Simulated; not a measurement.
# Formation energy of O_P in GaP

O on a P site (O_P) in GaP (F4̄3m), in a supercell of 54 atoms. The total energies were computed with r²SCAN. Formation energies are given with chemical potentials of the pure elements. For P that is the P-rich limit. Other conditions shift all charge states alike, by an amount that depends on the compounds of O too. Each straight piece belongs to one charge state, whose charge is the slope; dots mark the transition levels.

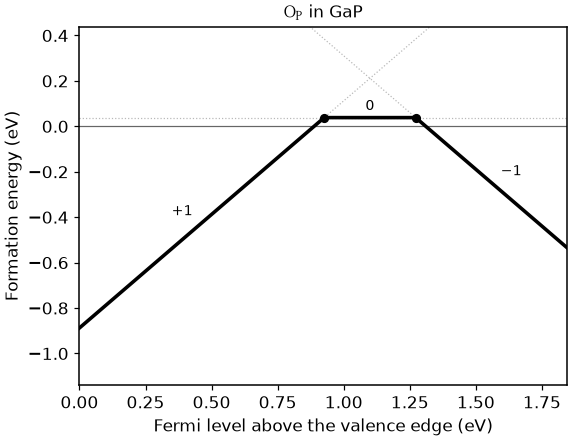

As the Fermi level rises through the gap, the lowest state goes +1 → 0 → −1. The transition levels are ε(+1/0) = 0.93 eV and ε(0/−1) = 1.27 eV above the valence edge.

| charge state | formation energy at the valence edge (eV) | at the conduction edge (eV) |
| --- | --- | --- |
| +1 | −0.89 | 0.96 |
| 0 | 0.04 | 0.04 |
| −1 | 1.31 | −0.54 |

Charge states from +1 to −1 were run. The corrections for finite cell size reach 0.26 eV. The gap is 1.85 eV in r²SCAN, as a rule still less than the measured one. The chemical potential of O is that of the pure element; where a compound with the host's elements holds it more firmly, the true limit is lower, which raises all these energies alike and leaves the levels alone.

Measured cost of this study's runs, whether or not they are used above, all on 4 threads of Arm Neoverse V1, shared host:

| run | level | formula | atoms | charge | k-mesh | cutoff | runs | wall time |
| --- | --- | --- | --- | --- | --- | --- | --- | --- |
| relaxation of atoms | r2SCAN | Ga27P26O | 54 | -1 | 2×2×2 | 500 eV | 1 | 25 min |
| relaxation of atoms | r2SCAN, spin-polarised | Ga27P26O | 54 | 0 | 2×2×2 | 500 eV | 1 | 23 min |
| relaxation of atoms | r2SCAN | Ga27P26O | 54 | +1 | 2×2×2 | 500 eV | 1 | 9.5 min |
| relaxation of atoms | r2SCAN, spin-polarised | Ga27P26O | 54 | -1 | 2×2×2 | 500 eV | 1 | 45 min |
| relaxation of atoms | r2SCAN, spin-polarised | Ga27P26O | 54 | +1 | 2×2×2 | 500 eV | 1 | 28 min |
| relaxation of atoms | r2SCAN | GaP | 2 | 0 | 6×6×6 | 500 eV | 1 | 2.6 s |
| SCF, from a saved state | r2SCAN | Ga27P26O | 54 | -1 | 2×2×2 | 500 eV | 1 | 1.9 min |
| SCF, from a saved state | r2SCAN, spin-polarised | Ga27P26O | 54 | 0 | 2×2×2 | 500 eV | 4 | 7.3 to 7.6 min each |
| SCF and fields at the nuclei, from a saved state | r2SCAN, spin-polarised | Ga27P26O | 54 | 0 | 2×2×2 | 500 eV | 1 | 3.5 min |
| SCF, from a saved state | r2SCAN | Ga27P26O | 54 | +1 | 2×2×2 | 500 eV | 1 | 1.9 min |
| SCF and fields at the nuclei, from a saved state | r2SCAN, spin-polarised | Ga27P26O | 54 | -1 | 2×2×2 | 500 eV | 1 | 3.7 min |
| SCF and fields at the nuclei, from a saved state | r2SCAN, spin-polarised | Ga27P26O | 54 | +1 | 2×2×2 | 500 eV | 1 | 3.4 min |
| SCF and bands | r2SCAN | GaP | 2 | 0 | 6×6×6 | 500 eV | 1 | 4.2 s |
| place-levels (post-processing) | r2SCAN | Ga27P26O | 54 | 0 | – | – | 1 | 0.63 s |

Each time is that of one step. Some steps read the files of earlier runs, which need not all be listed here.
